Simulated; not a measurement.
# The band structure of Sn, by shell

Sn (space group Fd3̄m, No. 227), a = 6.567 Å. Computed with r²SCAN and spin–orbit coupling (a plane-wave cutoff of 500 eV and 12 × 12 × 12 k-points). The size of the dots shows how much of each state lies on each shell, as shares of the weight projected on atoms.

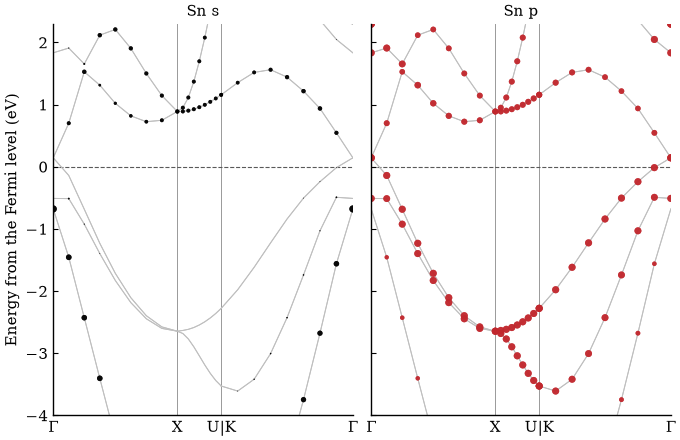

Within 0.3 eV of the Fermi level the states on these lines have 100 % of their weight on Sn p.

The run (SCF and bands, r2SCAN, spin-orbit, Sn, 2 atoms, k-mesh 12×12×12, cutoff 500 eV) took 15 s on 4 threads of AMD EPYC 9B14 (Zen 4), shared host.
